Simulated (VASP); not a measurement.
## ZnS (F-43m): a series in biaxial strain in the (110) plane

Wanted: the response of ZnS to biaxial strain in the (110) plane, as a table, with a fit that predicts a row left out.

Calculated with VASP 6.6.1; LDA; plane waves and PAW (Zn, S), in the first sound run; inputs show where later runs differ.

### 1. The starting structure

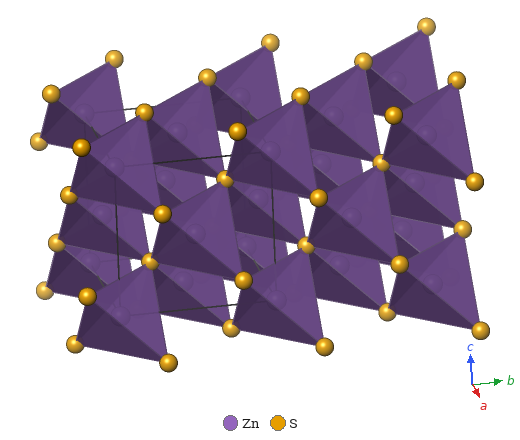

Start, viewed slightly off an axis; zinc purple, sulfur orange. 1×2×1 cells are drawn. This picture shows the conventional cell, with its axes. Some periodic images of atoms are drawn too.

Coordinates:

```xyz
2
Lattice="0.0000 2.7050 2.7050 2.7050 0.0000 2.7050 2.7050 2.7050 0.0000" Properties=species:S:1:pos:R:3 pbc="T T T"
Zn    0.0000    0.0000    0.0000
S     1.3525    1.3525    1.3525
```

### 2. Relax the crystal, LDA

The series starts from the cell that this level prefers, so that zero strain is near zero stress.

This step took 2 runs in a row; the last is shown.

Level: LDA; plane waves and PAW (Zn, S).

Input file INCAR:

```
SYSTEM = ZnS
PREC = Accurate
ENCUT = 450
EDIFF = 1E-07
NELM = 120
ISMEAR = 0
SIGMA = 0.02
LREAL = .FALSE.
ALGO = Normal
GGA = CA
NBANDS = 15
LASPH = .TRUE.
LORBIT = 11
LWAVE = .FALSE.
LCHARG = .FALSE.
KPAR = 16
IBRION = 2
NSW = 40
ISIF = 3
EDIFFG = -0.005
POTIM = 0.4
```

Input file POSCAR:

```
ZnS
1.0
    0.0000000000      2.6503118738      2.6503118738
    2.6503118738      0.0000000000      2.6503118738
    2.6503118738      2.6503118738      0.0000000000
Zn S
1 1
Direct
    0.0000000000      0.0000000000      0.0000000000
    0.2500000000      0.2500000000      0.2500000000
```

Input file KPOINTS:

```
Automatic mesh
0
Gamma
10 10 10
0 0 0
```

PAW data sets: Zn and S (LDA family, release 64).

On the command line:

```sh
mpirun -np 16 vasp_std
```

Log:

```text
[banner, memory and clock lines left out]
running   16 mpi-ranks, on    1 nodes
[...]
|                                                                             |
|           W    W    AA    RRRRR   N    N  II  N    N   GGGG   !!!           |
|           W    W   A  A   R    R  NN   N  II  NN   N  G    G  !!!           |
|           W    W  A    A  R    R  N N  N  II  N N  N  G       !!!           |
|           W WW W  AAAAAA  RRRRR   N  N N  II  N  N N  G  GGG   !            |
|           WW  WW  A    A  R   R   N   NN  II  N   NN  G    G                |
|           W    W  A    A  R    R  N    N  II  N    N   GGGG   !!!           |
|                                                                             |
|     For optimal performance we recommend to set                             |
|       NCORE = 2 up to number-of-cores-per-socket                            |
|     NCORE specifies how many cores store one orbital (NPAR=cpu/NCORE).      |
|     This setting can greatly improve the performance of VASP for DFT.       |
[...]
|     Unfortunately you need to use the default for GW and RPA                |
|     calculations (for HF NCORE is supported but not extensively tested      |
|     yet).                                                                   |
|                                                                             |

 LDA part: xc-table for (Slater(with rela. corr.)+CA(PZ))
 , standard interpolation
 POSCAR, INCAR and KPOINTS ok, starting setup
[...]
entering main loop
       N       E                     dE             d eps       ncg     rms          rms(c)
DAV:   1     0.844924030625E+02    0.84492E+02   -0.83039E+03  1417   0.133E+03
DAV:   2    -0.297509783239E+01   -0.87468E+02   -0.82414E+02  1599   0.256E+02
DAV:   3    -0.858274073883E+01   -0.56076E+01   -0.55833E+01  1753   0.659E+01
DAV:   4    -0.864432556638E+01   -0.61585E-01   -0.61569E-01  1669   0.714E+00
[...]
DAV:  11    -0.820746683210E+01    0.32619E-05   -0.10281E-05  2185   0.683E-02    0.404E-03
DAV:  12    -0.820746695401E+01   -0.12191E-06   -0.12543E-06  1697   0.113E-02    0.155E-03
DAV:  13    -0.820746695555E+01   -0.15443E-08   -0.39806E-08  1062   0.174E-03
   1 F= -.82074670E+01 E0= -.82074670E+01  d E =-.820747E+01
[...]
reached required accuracy - stopping structural energy minimisation
```

Run time: 2.4 s. Hardware: 16 MPI ranks of Intel Xeon 6975P-C (Granite Rapids), shared host; peak memory 2.4 GiB; 23 s of CPU time.

Lines that name or quote the potential files are left out of all logs, and their timing lines are given in words.

Parts of OUTCAR (step 2):

```text
  Total       -0.0065099     -0.0065099     -0.0065099     -0.0000000     -0.0000000      0.0000000
  in kB       -0.2801341     -0.2801341     -0.2801341     -0.0000000     -0.0000000      0.0000000
  external PRESSURE =      -0.2801341 kB  Pullay stress =       0.0000000 kB

 POSITION                                       TOTAL-FORCE (eV/Angst)
 -----------------------------------------------------------------------------------
      0.00000      0.00000      0.00000         0.000000      0.000000      0.000000
      1.32516      1.32516      1.32516        -0.000000     -0.000000     -0.000000
 -----------------------------------------------------------------------------------
    total drift:                                0.000001      0.000001      0.000001

  FREE ENERGIE OF THE ION-ELECTRON SYSTEM (eV)
  ---------------------------------------------------
  free  energy   TOTEN  =        -8.2074669555 eV

  energy  without entropy=       -8.2074669555  energy(sigma->0) =       -8.20746696

 reached required accuracy - stopping structural energy minimisation

[... 3 further parts left out ...]
[key lines of the parts left out:]
E-fermi :   2.5842
```

Read from the output:

| Item | Value |
| --- | --- |
| energy(sigma→0) of the program | -8.2075 eV |
| stress, compression positive | -0.03 along [110], -0.03 across it (mean), GPa |
| volume | 37.232 Å³ |
| ionic steps | 1 |

### 3. Strain along the normal, LDA

One member in full: the plane is strained by -1 %, and the strain along the normal is moved by secant steps until the normal stress is under 0.012 GPa or five steps are spent; the atoms relax at each step.

This step took 4 runs, each at a new trial strain with the atoms of the one before; the last is shown.

Level: LDA; plane waves and PAW (Zn, S); cell typed or built by script.

Edit INCAR of step 2 so:

```diff
@@ -15,7 +15,7 @@
 LCHARG = .FALSE.
-KPAR = 16
-IBRION = 2
-NSW = 40
-ISIF = 3
-EDIFFG = -0.005
-POTIM = 0.4
+KPAR = 4
+IBRION = 1
+NSW = 25
+ISIF = 2
+EDIFFG = -0.004
+POTIM = 0.3
```

Input file POSCAR:

```
ZnS
1.0
    0.0237407400      2.6475494950      2.6238087550
    2.6475494950      0.0237407400      2.6238087550
    2.6712902350      2.6712902350      0.0000000000
Zn S
1 1
Direct
    0.0018149845      0.0018149845      0.9981850155
    0.2481850155      0.2481850155      0.2518149845
```

KPOINTS is that of step 2.

On the command line:

```sh
mpirun -np 4 vasp_std
```

Log:

```text
[banner, memory and clock lines left out]
running    4 mpi-ranks, on    1 nodes
[...]
LDA part: xc-table for (Slater(with rela. corr.)+CA(PZ))
 , standard interpolation
 POSCAR, INCAR and KPOINTS ok, starting setup
[...]
entering main loop
       N       E                     dE             d eps       ncg     rms          rms(c)
DAV:   1     0.827027348096E+02    0.82703E+02   -0.83686E+03  5146   0.133E+03
DAV:   2    -0.334614314225E+01   -0.86049E+02   -0.81098E+02  5781   0.254E+02
DAV:   3    -0.858907424526E+01   -0.52429E+01   -0.52222E+01  6509   0.641E+01
DAV:   4    -0.864413536819E+01   -0.55061E-01   -0.55049E-01  6208   0.680E+00
[...]
DAV:  11    -0.820348576023E+01    0.32136E-05   -0.11662E-05  7975   0.751E-02    0.497E-03
DAV:  12    -0.820348586693E+01   -0.10670E-06   -0.13479E-06  6250   0.140E-02    0.225E-03
DAV:  13    -0.820348587527E+01   -0.83460E-08   -0.67542E-08  3972   0.289E-03
   1 F= -.82034859E+01 E0= -.82034859E+01  d E =-.820349E+01
 BRION: g(F)=  0.671E-06 g(S)=  0.000E+00
 reached required accuracy - stopping structural energy minimisation
```

Elapsed: 11 s, on 4 MPI ranks; peak memory 0.74 GiB.

OUTCAR, selected parts (step 3):

```text
  Total        0.2113150      0.2113150      0.3005662     -0.2105313      0.0000000      0.0000000
  in kB        9.2050350      9.2050350     13.0928847     -9.1708962      0.0000000      0.0000000
  external PRESSURE =      10.5009849 kB  Pullay stress =       0.0000000 kB

 POSITION                                       TOTAL-FORCE (eV/Angst)
 -----------------------------------------------------------------------------------
      2.67129      2.67129      0.00952         0.000000      0.000000     -0.003405
      1.33565      1.33565      1.30238        -0.000000     -0.000000      0.003405
 -----------------------------------------------------------------------------------
    total drift:                                0.000001      0.000001     -0.000184

  FREE ENERGIE OF THE ION-ELECTRON SYSTEM (eV)
  ---------------------------------------------------
  free  energy   TOTEN  =        -8.2034858753 eV

  energy  without entropy=       -8.2034858753  energy(sigma->0) =       -8.20348588

[... 1 part as in an earlier step ...]

[... 3 further parts left out ...]
[key lines of the parts left out:]
E-fermi :   2.7581
```

This run gave:

| Item | Value |
| --- | --- |
| energy(sigma→0) of the program | -8.2035 eV |
| stress, compression positive | 0.00 along [110], 1.57 across it (mean), GPa |
| ionic steps | 1 |

### 4. Band edges, HSE06

Short lines in KPOINTS_OPT sample the zone centre along and across the axis, for masses, and the other valleys.

Level: HSE06; plane waves and PAW (Zn, S); cell typed or built by script.

Input file INCAR:

```
SYSTEM = ZnS
PREC = Accurate
ENCUT = 450
EDIFF = 1E-06
NELM = 100
ISMEAR = 0
SIGMA = 0.02
LREAL = .FALSE.
ALGO = Normal
LHFCALC = .TRUE.
AEXX = 0.25
GGA = PE
HFSCREEN = 0.2
LASPH = .TRUE.
NBANDS = 14
PRECFOCK = Fast
LWAVE = .FALSE.
LCHARG = .FALSE.
KPAR = 4
```

POSCAR is that of step 3.

Input file KPOINTS:

```
Automatic mesh
0
Gamma
5 5 5
0 0 0
```

Input file KPOINTS_OPT:

```
Line mode
6
Line-mode
Reciprocal
  0.00000000   0.00000000   0.00000000
  0.01503129   0.01503129   0.03006258

  0.00000000   0.00000000   0.00000000
 -0.01476411   0.01476411  -0.00000000

  0.31000000   0.31000000   0.00000000
  0.50000000   0.50000000   0.00000000

  0.00000000   0.31000000   0.31000000
  0.00000000   0.50000000   0.50000000

  0.45000000   0.45000000   0.45000000
  0.50000000   0.50000000   0.50000000

  0.45000000   0.00000000   0.00000000
  0.50000000   0.00000000   0.00000000

  0.42500000   0.42500000   0.00000000
  0.42518892   0.44606853   0.02125745

  0.50000000   0.50000000   0.50000000
  0.48523589   0.51476411   0.50000000
```

On the command line:

```sh
mpirun -np 4 vasp_std
```

Log:

```text
[banner, memory and clock lines left out]
running    4 mpi-ranks, on    1 nodes
[...]
|                                                                             |
|               ----> ADVICE to this user running VASP <----                  |
|                                                                             |
|     You enforced a specific xc type in the INCAR file but a different       |
|     [... a line on the potential file left out ...]
|     I HOPE YOU KNOW WHAT YOU ARE DOING!                                     |
|                                                                             |

 LDA part: xc-table for (Slater+PW92), standard interpolation
 found WAVECAR, reading the header
 POSCAR, INCAR and KPOINTS ok, starting setup
[...]
reading WAVECAR
 the WAVECAR file was read successfully
 initial charge from wavefunction
 entering main loop
       N       E                     dE             d eps       ncg     rms          rms(c)
DAV:   1    -0.838524514790E+01   -0.83852E+01   -0.12568E+00   970   0.363E+01    0.308E+00
DAV:   2    -0.833624800558E+01    0.48997E-01   -0.31599E-01   930   0.132E+01    0.213E+00
DAV:   3    -0.833495807774E+01    0.12899E-02   -0.32149E-02   972   0.338E+00    0.148E+00
DAV:   4    -0.833443496616E+01    0.52311E-03   -0.31931E-03   900   0.820E-01    0.915E-01
[...]
DAV:   8    -0.833423119741E+01    0.73469E-05   -0.39408E-06   902   0.155E-02    0.889E-02
DAV:   9    -0.833422892942E+01    0.22680E-05   -0.11308E-06   666   0.957E-03    0.477E-02
DAV:  10    -0.833422801456E+01    0.91487E-06   -0.54587E-07   636   0.686E-03
   1 F= -.83342280E+01 E0= -.83342280E+01  d E =-.739157E-21
 Start KPOINTS_OPT (optional k-point list driver)
k-point batch [1-27\48]
       N       E                     dE             ncg
DAV:   1     0.107132741397E+04   -0.80787E+04      756
DAV:   2    -0.187954372611E+04   -0.29509E+04      792
DAV:   3    -0.211529680962E+04   -0.23575E+03      930
DAV:   4    -0.212103005063E+04   -0.57332E+01      954
DAV:   5    -0.212109439376E+04   -0.64343E-01     1026
DAV:   6    -0.212109546290E+04   -0.10691E-02      978
DAV:   7    -0.212109548873E+04   -0.25836E-04      942
DAV:   8    -0.212109548942E+04   -0.68408E-06      714
k-point batch [28-48\48]
       N       E                     dE             ncg
DAV:   1     0.415335794148E+04   -0.11277E+05      588
DAV:   2     0.187026507092E+04   -0.22831E+04      606
DAV:   3     0.170884764743E+04   -0.16142E+03      750
DAV:   4     0.170568346964E+04   -0.31642E+01      780
DAV:   5     0.170564716221E+04   -0.36307E-01      792
DAV:   6     0.170564653663E+04   -0.62558E-03      714
DAV:   7     0.170564652079E+04   -0.15833E-04      714
DAV:   8     0.170564652039E+04   -0.40783E-06      546
```

The job ended after 3.1 min (4 MPI ranks; peak memory 1.1 GiB; 10 min of CPU time).

Parts of OUTCAR (step 4):

```text
  LATTYP: Found a body centered orthorhombic cell.
 ALAT       =     3.7106259264
 B/A-ratio  =     1.0180963951
 C/A-ratio  =     1.4142135624

 Subroutine GETGRP returns: Found  4 space group operations
 (whereof  4 operations were pure point group operations)

The static configuration has the point symmetry C_2v.

 Found     27 irreducible k-points:

   k-points           NKPTS =     27   k-points in BZ     NKDIM =    125   number of bands    NBANDS=     14

   dimension x,y,z NGX =    28 NGY =   28 NGZ =   28
   dimension x,y,z NGXF=    56 NGYF=   56 NGZF=   56

   ENCUT  =  450.0 eV  33.07 Ry    5.75 a.u.   6.45  6.45  6.53*2*pi/ulx,y,z

   NELECT =      18.0000    total number of electrons

  exchange ACFDT corr.  =         0.00000000  see jH, gK, PRB 81, 115126

 E-fermi :   2.2981

 k-point     1 :       0.0000    0.0000    0.0000
  band No.  band energies     occupation
    ...
      5      -5.5038      2.00000
      6      -5.5011      2.00000
      7       2.0618      2.00000
      8       2.1482      2.00000
      9       2.1726      2.00000
     10       5.8127      0.00000
     11       9.6397      0.00000
     12       9.7824      0.00000
     13       9.9045      0.00000
     14      15.3283      0.00000

 k-point     2 :       0.2000    0.0000    0.0000
  band No.  band energies     occupation
    ...
      5      -5.5060      2.00000
      6      -5.5031      2.00000
      7      -0.2515      2.00000
      8       1.6528      2.00000
      9       1.7593      2.00000
     10       6.9992      0.00000
     11      10.1357      0.00000
     12      10.2467      0.00000
     13      10.4112      0.00000
     14      14.3097      0.00000

 POSITION                                       TOTAL-FORCE (eV/Angst)
 -----------------------------------------------------------------------------------
      2.67129      2.67129      0.00952        -0.000000     -0.000000      0.010021
      1.33565      1.33565      1.30238         0.000000      0.000000     -0.010021
 -----------------------------------------------------------------------------------
    total drift:                                0.000003      0.000003     -0.000129

  FREE ENERGIE OF THE ION-ELECTRON SYSTEM (eV)
  ---------------------------------------------------
  free  energy   TOTEN  =        -8.3342280146 eV

  energy  without entropy=       -8.3342280146  energy(sigma->0) =       -8.33422801

[... 1 part as in an earlier step ...]

[... 7 further parts left out ...]
```

This run gave:

| Property | Result |
| --- | --- |
| energy(sigma→0) of the program | -8.3342 eV |

### 5. The table

Hybrid runs start from orbitals of a short LDA run, not shown.

Runs beyond LDA use the data sets made with LDA; this shifts their levels slightly, and their total energies have another zero.

The other members went through these steps as far as the tables show, with the same cutoff and, step by step, the same mesh; 48 runs are not shown. The session took 2.6 core hours (wall time by ranks) on a shared machine.

| in-plane strain (%) | strain along the normal (%) | in-plane stress, tension positive (GPa) | energy above the unstrained row (meV/atom) | gap on the mesh, LDA (eV) |
| --- | --- | --- | --- | --- |
| -2.000 | 1.636 | -3.196 | 7.707 | 2.150 |
| -1.500 | 1.203 | -2.386 | 4.380 | 2.157 |
| -1.000 | 0.792 | -1.573 | 1.990 | 2.158 |
| -0.500 | 0.381 | -0.775 | 0.530 | 2.157 |
| 0 | -0.016 | 0.021 | 0.000 | 2.150 |
| 0.500 | -0.411 | 0.801 | 0.396 | 2.089 |
| 1.000 | -0.785 | 1.582 | 1.694 | 2.026 |
| 1.500 | -1.135 | 2.359 | 3.902 | 1.961 |
| 2.000 | -1.480 | 3.113 | 6.997 | 1.894 |

Slopes at zero strain, from cubics through all rows: strain ratio -0.788, stress over strain 158 GPa.

Band edges at HSE06, counted from the valence-band top at Γ, with one row partly withheld:

| in-plane strain (%) | gap (eV) | conduction band at Γ (eV) | Δ or X valley along z (eV) | Δ or X valley along x (eV) | L valley along [111] (eV) | L valley along [-111] (eV) | second valence level below the top (eV) | third valence level below the top (eV) |
| --- | --- | --- | --- | --- | --- | --- | --- | --- |
| -2.000 | 3.630 | 3.630 | 3.935 | 4.141 | 4.805 | 4.468 | 0.056 | 0.225 |
| -1.500 | 3.638 | 3.638 | 4.036 | 4.172 | 4.775 | 4.530 | 0.039 | 0.166 |
| -1.000 | 3.640 | 3.640 | 4.124 | 4.202 | 4.745 | 4.586 | 0.025 | 0.111 |
| -0.500 | 3.639 | 3.639 | 4.200 | 4.232 | 4.716 | 4.640 | 0.011 | 0.054 |
| 0 | 3.632 | 3.632 | 4.260 | 4.260 | 4.687 | 4.688 | 0.001 | 0.001 |
| 0.500 | 3.567 | 3.568 | 4.252 | 4.232 | 4.604 | 4.679 | 0.046 | 0.056 |
| 1.000 | 3.500 | 3.501 | 4.232 | 4.206 | 4.524 | 4.666 | 0.091 | 0.109 |
| 1.500 | ? | ? | 4.206 | 4.182 | 4.446 | 4.650 | 0.136 | 0.158 |
| 2.000 | 3.359 | 3.359 | 4.170 | 4.157 | 4.369 | 4.630 | 0.181 | 0.208 |

Conduction masses, in electron masses:

| in-plane strain (%) | conduction mass at Γ, along the axis | conduction mass at Γ, across it |
| --- | --- | --- |
| -2.000 | 0.187 | 0.231 |
| -1.500 | 0.191 | 0.223 |
| -1.000 | 0.196 | 0.215 |
| -0.500 | 0.201 | 0.210 |
| 0 | 0.204 | 0.204 |
| 0.500 | 0.209 | 0.198 |
| 1.000 | 0.212 | 0.193 |
| 1.500 | 0.217 | 0.189 |
| 2.000 | 0.221 | 0.184 |

### 6. Working out the slope

The quantity to fit is the conduction level at Γ above the mean of the three top valence levels at HSE06: 3.723, 3.707, 3.685, 3.661, 3.633, 3.602, 3.567, 3.489 eV in the rows shown.

A least-squares parabola through the 8 rows shown, with e the strain in %: E = − 0.006646 e² − 0.05872 e + 3.633 (eV), r.m.s. residual 2.9e-4 eV.

At e = 1.5 this predicts 3.5300 eV.

### 7. Prediction against calculation

The calculation gives 3.5294 eV, so the prediction is 0.0006 eV too high, more than twice the residual of the fit.

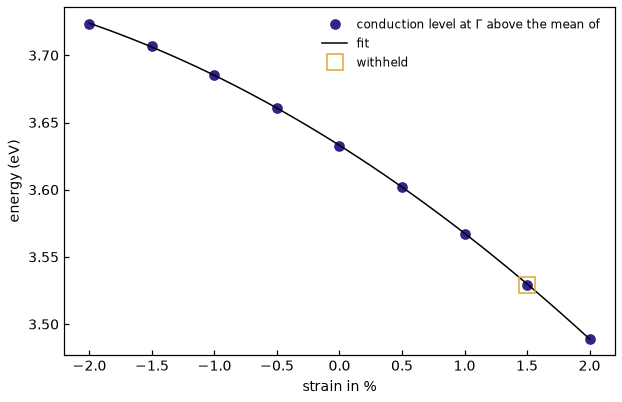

The rows, the fit and the withheld row.

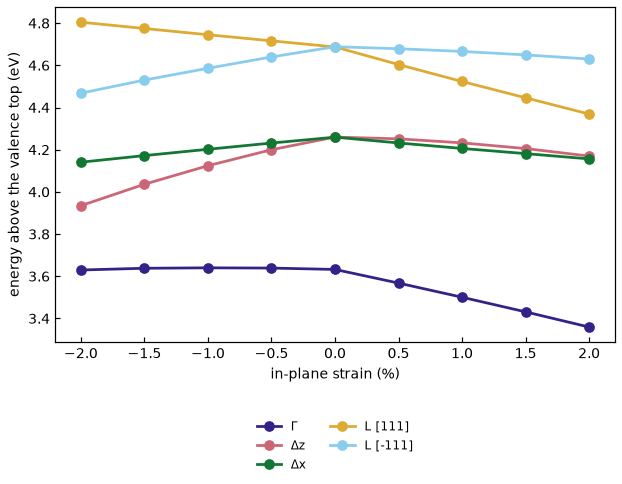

Conduction valleys at HSE06.

### 8. What came out

| Quantity | Value |
| --- | --- |
| ratio of normal to in-plane strain | -0.788 |
| biaxial modulus | 158 GPa |
| gap of the unstrained cell, HSE06 | 3.63 eV |
| slope at zero strain of the conduction level at Γ above the mean of the three top valence levels, HSE06 | -59 meV per % |
| error of the predicted row | 0.6 meV |

As a check, the curvature of the energy gives 159 GPa for the same modulus (energy per volume = M × strain²), 0 % from the slope of the stress. At HSE06 the lowest conduction valley is Γ throughout, and the gap runs between 3.36 and 3.64 eV. Hole masses are left out throughout, since the top bands are degenerate or cross in many series; of conduction masses, those of the Γ, L and (for Si and Ge under (001) strain) Δ valleys are kept where they change by under an eighth between rows. A measured gap of unstrained ZnS is 3.85 eV (arxiv:0911.5022, direct gap E0 at Gamma, 19 K); the static gaps here belong to the lattice relaxed at LDA. HSE06 ran on a coarser mesh than the semilocal levels. Spin-orbit coupling is left out at HSE06, so the valence splittings there lack it. Δ or X levels are the lowest on their line, refined by a parabola unless they lie at X; the gap is read from all points sampled and can differ from the lowest valley by some meV, or by tens of meV where strain moves the valence top off Γ. Temperature, zero-point motion and excitons are left out.

[Lines on the potential files, build, host, timing and source positions are cut from VASP's logs without a mark.]

[Logs are printed without paths, hosts, clocks, repeated set-up lines and the standing remarks that a program may print on its own settings, such as how far it seeks lower states.]

[Hosts, paths, dates, database ids (printed as entryN), source tags and the programs' standing remarks are cut or masked in the printed files.]

[In band tables of VASP the shares of atoms and orbitals are scaled to a sum of 1 inside the atoms' spheres.]
